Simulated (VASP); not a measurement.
# Lattice of Ba2BeN2 across functionals and dispersion corrections, part 2 of 5

Aim: relax Ba2BeN2 with several functionals and dispersion schemes, and compare the cells. The cell is invented: it takes the structure of a Materials Project entry for Ba2CaN2 (space group 164 there), with some of its atoms replaced by other elements, volume scaled by an estimate. It may not be a known or stable phase. LASPH is on for some levels and off for others; the table marks which.

VASP 6.6.1, plane waves and PAW; the level of theory is named at each step.

Still holding for the runs below: The k-mesh is coarse for a metal.

So far. Step 2 (Rough relaxation of the start cell): It ends with a largest force of 0.030 eV/Å and a pressure of -0.06 GPa.

## Step 3: Second relaxation

Level of this step: PBE; plane waves and PAW (Ba_sv, N, Be); invented cell (VASP).

The basis stayed that of the start cell while the cell moved. A rerun from the cell reached resets it; the error of the finite cutoff stays.

Contents of INCAR:

```
SYSTEM = Ba2BeN2
PREC = Normal
ENCUT = 520
EDIFF = 1E-05
NELM = 60
ISMEAR = -1
SIGMA = 0.05
LREAL = .FALSE.
ALGO = Fast
GGA = PE
NBANDS = 22
LORBIT = 11
LWAVE = .FALSE.
LCHARG = .FALSE.
KPAR = 2
IBRION = 2
NSW = 40
ISIF = 3
EDIFFG = -0.04
```

Contents of POSCAR:

```
Ba2BeN2
1.0
    3.7047480489     -0.0000000085      0.0000000000
   -1.8523745435      3.2084063078      0.0000000000
    0.0000000000      0.0000000000      9.6556954976
Ba N Be
2 2 1
Direct
    0.6666666700      0.3333333300      0.2597388675
    0.3333333300      0.6666666700      0.7402611325
    0.6666666700      0.3333333300      0.6010582653
    0.3333333300      0.6666666700      0.3989417347
    0.0000000000      0.0000000000      0.5000000000
```

Contents of KPOINTS:

```
Automatic mesh
0
Gamma
5 5 2
0 0 0
```

PAW data sets: Ba_sv, N and Be (PBE family, release 64).

Launch:

```sh
$ mpirun -np 2 vasp_std
```

Numbers of over 12 decimals in the logs are rounded to 6 here.

What it wrote:

```text
[... set-up lines as in an earlier step ...]
 entering main loop
       N       E                     dE             d eps       ncg     rms          rms(c)
DAV:   1     0.217246048100E+03    0.21725E+03   -0.14434E+04   440   0.128E+03
DAV:   2    -0.118161798408E+02   -0.22906E+03   -0.21536E+03   624   0.254E+02
DAV:   3    -0.307716649495E+02   -0.18955E+02   -0.18675E+02   632   0.792E+01
DAV:   4    -0.312827514502E+02   -0.51109E+00   -0.51021E+00   674   0.118E+01
DAV:   5    -0.312956441446E+02   -0.12893E-01   -0.12888E-01   596   0.175E+00    0.159E+01
RMM:   6    -0.237670151451E+02    0.75286E+01   -0.29121E+01   447   0.200E+01    0.119E+01
RMM:   7    -0.231402982076E+02    0.62672E+00   -0.36816E+00   447   0.122E+01    0.527E+00
RMM:   8    -0.230506181279E+02    0.89680E-01   -0.35325E+00   520   0.588E+00    0.316E+00
RMM:   9    -0.227648990310E+02    0.28572E+00   -0.48123E-01   506   0.347E+00    0.685E-01
RMM:  10    -0.227709396805E+02   -0.60406E-02   -0.16526E-01   529   0.184E+00    0.514E-01
RMM:  11    -0.227687857158E+02    0.21540E-02   -0.29762E-02   601   0.761E-01    0.220E-01
RMM:  12    -0.227699010440E+02   -0.11153E-02   -0.10851E-02   649   0.397E-01    0.151E-01
RMM:  13    -0.227696568663E+02    0.24418E-03   -0.34697E-03   609   0.239E-01    0.497E-02
RMM:  14    -0.227697580770E+02   -0.10121E-03   -0.15478E-03   633   0.130E-01    0.281E-02
RMM:  15    -0.227697992218E+02   -0.41145E-04   -0.63830E-04   545   0.877E-02    0.106E-02
RMM:  16    -0.227698385851E+02   -0.39363E-04   -0.37881E-04   468   0.566E-02    0.152E-02
RMM:  17    -0.227698469754E+02   -0.83903E-05   -0.15139E-04   386   0.379E-02    0.517E-03
RMM:  18    -0.227698545972E+02   -0.76218E-05   -0.89113E-05   337   0.235E-02
   1 F= -.22769855E+02 E0= -.22757259E+02  d E =-.227699E+02
 curvature:   0.00 expect dE= 0.000E+00 dE for cont linesearch  0.000E+00
 trial: gam= 0.00000 g(F)=  0.145E-03 g(S)=  0.522E-04 ort = 0.000E+00 (trialstep = 0.100E+01)
 search vector abs. value=  0.197E-03
 reached required accuracy - stopping structural energy minimisation
```

The job ended after 10 s (2 MPI ranks of Intel Xeon Platinum 8259CL at 2.50GHz (Skylake/Cascade Lake), shared host; peak memory 0.35 GiB; 20 s of CPU time).

From OUTCAR (step 3):

```text
  LATTYP: Found a hexagonal cell.
 ALAT       =     3.7047480489
 C/A-ratio  =     2.6063028768

The static configuration has the point symmetry D_3d.

 Found     10 irreducible k-points:

   dimension x,y,z NGX =    24 NGY =   24 NGZ =   54
   dimension x,y,z NGXF=    48 NGYF=   48 NGZF=  108

   ENCUT  =  520.0 eV  38.22 Ry    6.18 a.u.   6.89  6.89 17.95*2*pi/ulx,y,z

   NELECT =      32.0000    total number of electrons

 E-fermi :   2.6033

 k-point     1 :       0.0000    0.0000    0.0000
  band No.  band energies     occupation
    ...
     13       1.0340      2.00000
     14       1.2342      2.00000
     15       1.2342      2.00000
     16       1.7656      2.00000
     17       1.7764      2.00000
     18       4.5061      0.00000
     19       4.9595      0.00000
     20       6.2902      0.00000
     21       7.1073      0.00000
     22       7.3169      0.00000

 k-point     2 :       0.2000    0.0000    0.0000
  band No.  band energies     occupation
    ...
     13       0.7484      2.00000
     14       1.0293      2.00000
     15       1.7416      2.00000
     16       2.2934      1.99594
     17       2.4693      1.87169
     18       4.8735      0.00000
     19       5.2490      0.00000
     20       5.6759      0.00000
     21       6.5102      0.00000
     22       7.0799      0.00000

  Total       -0.0520295     -0.0520296      0.0004084      0.0000000      0.0000000      0.0000000
  in kB       -0.7263217     -0.7263219      0.0057016      0.0000001      0.0000000      0.0000000
  external PRESSURE =      -0.4823140 kB  Pullay stress =       0.0000000 kB

  energy-cutoff  :      520.00
  volume of cell :      114.77
      direct lattice vectors                 reciprocal lattice vectors
     3.704748049 -0.000000009  0.000000000     0.269923889  0.155840655  0.000000000
    -1.852374544  3.208406308  0.000000000     0.000000001  0.311681223  0.000000000
     0.000000000  0.000000000  9.655695498     0.000000000  0.000000000  0.103565818

 POSITION                                       TOTAL-FORCE (eV/Angst)
 -----------------------------------------------------------------------------------
      1.85237      1.06947      2.50796         0.000000     -0.000000      0.025784
     -0.00000      2.13894      7.14774         0.000000      0.000000     -0.025784
      1.85237      1.06947      5.80364         0.000000      0.000000      0.028947
     -0.00000      2.13894      3.85206        -0.000000      0.000000     -0.028947
      0.00000      0.00000      4.82785        -0.000000     -0.000000      0.000000
 -----------------------------------------------------------------------------------
    total drift:                                0.000000     -0.000000      0.000000

  FREE ENERGIE OF THE ION-ELECTRON SYSTEM (eV)
  ---------------------------------------------------
  free  energy   TOTEN  =       -22.7698545972 eV

  energy  without entropy=      -22.7446625838  energy(sigma->0) =      -22.75725859

 total charge
# of ion       s       p       d       tot
------------------------------------------
    1        2.051   5.528   0.614   8.193
    2        2.051   5.528   0.614   8.193
    3        1.286   2.256   0.000   3.542
    4        1.286   2.256   0.000   3.542
    5        0.289   0.358   0.000   0.647
--------------------------------------------------
tot          6.962  15.927   1.229  24.118

[... 3 parts as in an earlier step ...]

[... 7 further parts left out ...]
```

CONTCAR:

```
Ba2BeN2
   1.00000000000000
     3.7047480489000000   -0.0000000085000000    0.0000000000000000
    -1.8523745435000001    3.2084063077999998    0.0000000000000000
     0.0000000000000000    0.0000000000000000    9.6556954976000000
  Ba              N               Be
     2     2     1
Direct
     0.6666666699999979    0.3333333300000021    0.2597388674999976
     0.3333333300000021    0.6666666699999979    0.7402611325000024
     0.6666666699999979    0.3333333300000021    0.6010582652999972
     0.3333333300000021    0.6666666699999979    0.3989417347000028
     0.0000000000000000    0.0000000000000000    0.5000000000000000
```

Little changed from the start: no atom moved by 0.005 Å and no cell edge by 0.1 %.

Numbers from this step:

| Item | Value |
| --- | --- |
| pressure | -0.04823 GPa |
| SCF cycles over all ionic steps | 18 |

It ends with a largest force of 0.029 eV/Å and a pressure of -0.05 GPa. The volume moved by under 0.01 %: the run met its threshold at the first step.

## Step 4: Relaxation with PBE

Properties are meant for the cell that this level of theory prefers, so cell and atoms are relaxed first (ISIF = 3) until forces and stress are small; EDIFFG sets the threshold.

Contents of INCAR:

```
SYSTEM = Ba2BeN2
PREC = Accurate
ENCUT = 560
EDIFF = 1E-06
NELM = 100
ISMEAR = -1
SIGMA = 0.05
LREAL = .FALSE.
ALGO = Normal
GGA = PE
NBANDS = 22
LORBIT = 11
LWAVE = .FALSE.
LCHARG = .FALSE.
KPAR = 2
IBRION = 2
NSW = 60
ISIF = 3
EDIFFG = -0.01
```

POSCAR is that of step 3.

Contents of KPOINTS:

```
Automatic mesh
0
Gamma
6 6 2
0 0 0
```

Launch:

```sh
$ mpirun -np 2 vasp_std
```

What it wrote:

```text
[... set-up lines as in an earlier step ...]
 entering main loop
       N       E                     dE             d eps       ncg     rms          rms(c)
DAV:   1     0.222866711605E+03    0.22287E+03   -0.15067E+04   616   0.135E+03
DAV:   2    -0.120862961483E+02   -0.23495E+03   -0.22105E+03   856   0.267E+02
DAV:   3    -0.306361226762E+02   -0.18550E+02   -0.18235E+02   876   0.818E+01
DAV:   4    -0.312847875301E+02   -0.64866E+00   -0.64743E+00   942   0.137E+01
DAV:   5    -0.312960238931E+02   -0.11236E-01   -0.11234E-01   814   0.180E+00    0.159E+01
DAV:   6    -0.240373192348E+02    0.72587E+01   -0.41316E+01   778   0.349E+01    0.118E+01
DAV:   7    -0.232364076266E+02    0.80091E+00   -0.58841E+00   806   0.142E+01    0.465E+00
DAV:   8    -0.227963343524E+02    0.44007E+00   -0.10265E+00   734   0.632E+00    0.257E+00
DAV:   9    -0.227522186072E+02    0.44116E-01   -0.24521E-01   828   0.288E+00    0.716E-01
DAV:  10    -0.227562409946E+02   -0.40224E-02   -0.49871E-02   800   0.135E+00    0.576E-01
DAV:  11    -0.227493888398E+02    0.68522E-02   -0.20037E-02   856   0.837E-01    0.306E-01
DAV:  12    -0.227491418311E+02    0.24701E-03   -0.23845E-03   820   0.320E-01    0.124E-01
DAV:  13    -0.227488682546E+02    0.27358E-03   -0.17706E-03   770   0.201E-01    0.280E-02
DAV:  14    -0.227488410029E+02    0.27252E-04   -0.11112E-04   870   0.604E-02    0.175E-02
DAV:  15    -0.227488274600E+02    0.13543E-04   -0.10416E-05   870   0.174E-02    0.116E-02
DAV:  16    -0.227488207471E+02    0.67129E-05   -0.69330E-06   836   0.145E-02    0.495E-03
DAV:  17    -0.227488199257E+02    0.82138E-06   -0.18144E-06   602   0.804E-03
   1 F= -.22748820E+02 E0= -.22733826E+02  d E =-.227488E+02
 curvature:   0.00 expect dE= 0.000E+00 dE for cont linesearch  0.000E+00
 trial: gam= 0.00000 g(F)=  0.110E-03 g(S)=  0.529E-02 ort = 0.000E+00 (trialstep = 0.100E+01)
 search vector abs. value=  0.540E-02
 bond charge predicted
       N       E                     dE             d eps       ncg     rms          rms(c)
DAV:   1    -0.227622910337E+02   -0.13470E-01   -0.50891E-01   628   0.464E+00    0.660E-01
DAV:   2    -0.227559651881E+02    0.63258E-02   -0.24922E-02   822   0.943E-01    0.259E-01
DAV:   3    -0.227538656431E+02    0.20995E-02   -0.57036E-03   864   0.498E-01    0.172E-01
DAV:   4    -0.227530075895E+02    0.85805E-03   -0.32055E-03   820   0.325E-01    0.560E-02
DAV:   5    -0.227530380397E+02   -0.30450E-04   -0.18721E-04   888   0.769E-02    0.235E-02
DAV:   6    -0.227530493516E+02   -0.11312E-04   -0.27128E-05   904   0.301E-02    0.129E-02
DAV:   7    -0.227530545256E+02   -0.51740E-05   -0.48674E-06   762   0.160E-02    0.282E-03
DAV:   8    -0.227530547403E+02   -0.21462E-06   -0.45795E-07   524   0.550E-03
   2 F= -.22753055E+02 E0= -.22738724E+02  d E =-.423481E-02
[...]
3 F= -.22754883E+02 E0= -.22741191E+02  d E =-.606272E-02
[...]
4 F= -.22756741E+02 E0= -.22743371E+02  d E =-.185835E-02
 trial-energy change:   -0.001858  1 .order   -0.001844   -0.003919    0.000232
 step:   0.9176(harm=  0.9165)  dis= 0.00528  next Energy=   -22.756747 (dE=-0.186E-02)
 bond charge predicted
       N       E                     dE             d eps       ncg     rms          rms(c)
DAV:   1    -0.227567691816E+02   -0.27456E-04   -0.16130E-03   664   0.251E-01    0.265E-02
DAV:   2    -0.227567533662E+02    0.15815E-04   -0.68200E-05   864   0.489E-02    0.136E-02
DAV:   3    -0.227567483688E+02    0.49974E-05   -0.17256E-05   836   0.247E-02    0.919E-03
DAV:   4    -0.227567465783E+02    0.17905E-05   -0.68868E-06   744   0.153E-02    0.184E-03
DAV:   5    -0.227567468524E+02   -0.27414E-06   -0.39004E-07   410   0.399E-03
   5 F= -.22756747E+02 E0= -.22743361E+02  d E =-.186421E-02
 curvature:  -0.78 expect dE=-0.201E-04 dE for cont linesearch -0.298E-08
 trial: gam= 0.00121 g(F)=  0.167E-04 g(S)=  0.920E-05 ort = 0.513E-05 (trialstep = 0.960E+00)
 search vector abs. value=  0.260E-04
 reached required accuracy - stopping structural energy minimisation
```

Wall time 79 s (2 MPI ranks); peak memory 0.55 GiB.

From OUTCAR (step 4):

```text
The static configuration has the point symmetry D_3d.

 Found     14 irreducible k-points:

   k-points           NKPTS =     14   k-points in BZ     NKDIM =     14   number of bands    NBANDS=     22

   dimension x,y,z NGX =    30 NGY =   30 NGZ =   80
   dimension x,y,z NGXF=    60 NGYF=   60 NGZF=  160

   ENCUT  =  560.0 eV  41.16 Ry    6.42 a.u.   7.15  7.15 18.63*2*pi/ulx,y,z

   NELECT =      32.0000    total number of electrons

 E-fermi :   2.7428

 k-point     1 :       0.0000    0.0000    0.0000
  band No.  band energies     occupation
    ...
     13       1.1971      2.00000
     14       1.3894      2.00000
     15       1.3894      2.00000
     16       1.7893      2.00000
     17       1.8648      2.00000
     18       4.6295      0.00000
     19       5.0397      0.00000
     20       6.2718      0.00000
     21       7.0540      0.00000
     22       7.0540      0.00000

 k-point     2 :       0.1667    0.0000    0.0000
  band No.  band energies     occupation
    ...
     13       0.9640      2.00000
     14       1.1378      2.00000
     15       1.7826      2.00000
     16       2.3008      1.99971
     17       2.4067      1.99759
     18       5.0033      0.00000
     19       5.4094      0.00000
     20       5.7655      0.00000
     21       6.4650      0.00000
     22       6.6622      0.00000

  Total        0.0114237      0.0114237      0.0263140     -0.0000000      0.0000000     -0.0000000
  in kB        0.1609194      0.1609194      0.3706704     -0.0000000      0.0000000     -0.0000000
  external PRESSURE =       0.2308364 kB  Pullay stress =       0.0000000 kB

  energy-cutoff  :      560.00
  volume of cell :      113.74
      direct lattice vectors                 reciprocal lattice vectors
     3.663837303 -0.000000002 -0.000000000     0.272937884  0.157580786  0.000000000
    -1.831919159  3.172976546 -0.000000000     0.000000000  0.315161485  0.000000000
    -0.000000000 -0.000000000  9.783768601     0.000000000  0.000000000  0.102210103

 POSITION                                       TOTAL-FORCE (eV/Angst)
 -----------------------------------------------------------------------------------
      1.83192      1.05766      2.53313        -0.000000      0.000000      0.009293
     -0.00000      2.11532      7.25064         0.000000     -0.000000     -0.009293
      1.83192      1.05766      5.88117        -0.000000      0.000000      0.009332
     -0.00000      2.11532      3.90260         0.000000     -0.000000     -0.009332
     -0.00000     -0.00000      4.89188        -0.000000      0.000000      0.000000
 -----------------------------------------------------------------------------------
    total drift:                               -0.000000      0.000000     -0.000000

  FREE ENERGIE OF THE ION-ELECTRON SYSTEM (eV)
  ---------------------------------------------------
  free  energy   TOTEN  =       -22.7567468524 eV

  energy  without entropy=      -22.7299744664  energy(sigma->0) =      -22.74336066

 total charge
# of ion       s       p       d       tot
------------------------------------------
    1        2.050   5.522   0.640   8.211
    2        2.050   5.522   0.640   8.211
    3        1.283   2.261   0.000   3.544
    4        1.283   2.261   0.000   3.544
    5        0.285   0.359   0.000   0.645
--------------------------------------------------
tot          6.952  15.924   1.280  24.156

[... 4 parts as in an earlier step ...]

[... 6 further parts left out ...]
```

CONTCAR:

```
Ba2BeN2
   1.00000000000000
     3.6638373025994584   -0.0000000016840995   -0.0000000000000000
    -1.8319191587965153    3.1729765462541129   -0.0000000000000000
    -0.0000000000000000   -0.0000000000000000    9.7837686010530795
  Ba              N               Be
     2     2     1
Direct
     0.6666666699999979    0.3333333300000021    0.2589112327536239
     0.3333333300000021    0.6666666699999979    0.7410887672463760
     0.6666666699999979    0.3333333300000021    0.6011152567785648
     0.3333333300000021    0.6666666699999979    0.3988847432214352
     0.0000000000000000    0.0000000000000000    0.5000000000000000
```

Relaxation path:

```
step  energy less that of the first step (eV)  largest force (eV/Å)  pressure (GPa)  volume (Å³)
   1                                   0.0000                0.0266           -0.28       114.77
   2                                  -0.0042                0.0617            0.02       114.11
   3                                  -0.0061                0.1005            0.38       113.35
   4                                  -0.0079                0.0156            0.00       113.76
   5                                  -0.0079                0.0093            0.02       113.74
```

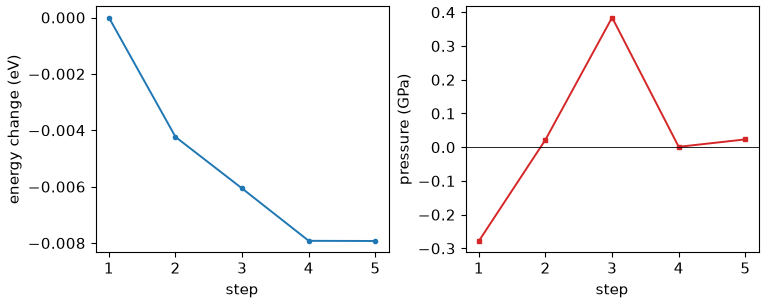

Energy and pressure along the relaxation.

```
conventional cell, symmetrised  before  after  change
                         a (Å)   3.705  3.664  -1.1 %
                         b (Å)   3.705  3.664  -1.1 %
                         c (Å)   9.656  9.784  +1.3 %
              volume (Å³/atom)   22.95  22.75  -0.9 %
```

The relaxed structure:

```xyz
5
Lattice="3.6638 0.0000 0.0000 -1.8319 3.1730 0.0000 0.0000 0.0000 9.7838" Properties=species:S:1:pos:R:3 pbc="T T T"
Ba    1.8319    1.0577    2.5331
Ba    0.0000    2.1153    7.2506
N     1.8319    1.0577    5.8812
N     0.0000    2.1153    3.9026
Be    0.0000    0.0000    4.8919
```

This step gave:

* irreducible k-points: 14
* free energy (TOTEN): -22.76 eV
* energy at zero smearing: -22.74 eV
* Fermi energy: 2.743 eV
* pressure: 0.02308 GPa
* SCF cycles over all ionic steps: 45

It ends with a largest force of 0.009 eV/Å and a pressure of 0.02 GPa. The conventional cell has a = 3.664 and c = 9.784 Å.

(Continued in part 3 of 5.)

[Lines on the potential files, build, host, timing and source positions are cut from VASP's logs without a mark.]

[Logs are printed without paths, hosts, clocks, repeated set-up lines and the standing remarks that a program may print on its own settings, such as how far it seeks lower states.]

[Hosts, paths, dates, database ids (printed as entryN), source tags and the programs' standing remarks are cut or masked in the printed files.]

[A measured line is paired with the nearest computed mode of its activity, which favours agreement.]

[In band tables of VASP the shares of atoms and orbitals are scaled to a sum of 1 inside the atoms' spheres.]
